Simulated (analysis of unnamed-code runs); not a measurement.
# A hopping polaron: hole on O in SrMnO₃

In SrMnO₃ (P6₃mc) one electron was removed, and the hole traps itself on an O atom with the lattice distorted round it. The picture follows the energy (PBEsol+U, 80 atoms) while all atoms move in a straight line from the structure with the hole on one atom to that with it on another, 2.7 Å away, keeping the lowest state found at each point.

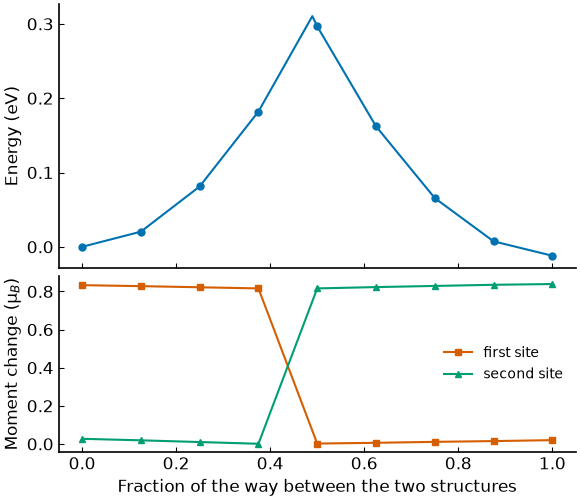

The energy rises to about 0.31 eV, where the state with the hole on the first atom crosses that with it on the second, 0.49 of the way along, and both ends are alike. At the start the hole sits on the first O atom, whose moment differs from that in the host by 0.83 μB; at the end it sits on the second. The straight line between the structures isn't the lowest path, and only a few of its points were run, so this is a rough figure for the barrier. Both the trapping and the barrier depend on the U that was chosen.

Unless a measurement is named, the values are calculated.

Wall times in the study that this comes from, which may hold more runs than are used here (PBEsol+U, spin-polarised, SrMnO3, 80 atoms, k-mesh 1×1×1, cutoff 420 eV), all on 8 threads of Arm Neoverse V2, shared host:

| run | charge | runs | wall time |
| --- | --- | --- | --- |
| relaxation of atoms | 0 | 1 | 3.7 min |
| relaxation of atoms | +1 | 2 | 3.3 to 4.3 min each |
| SCF, from a saved state | +1 | 10 | 34 to 40 s each |
| SCF | +1 | 1 | 55 s |

Each time is that of one step. Some steps read the files of earlier runs, which need not all be listed here.
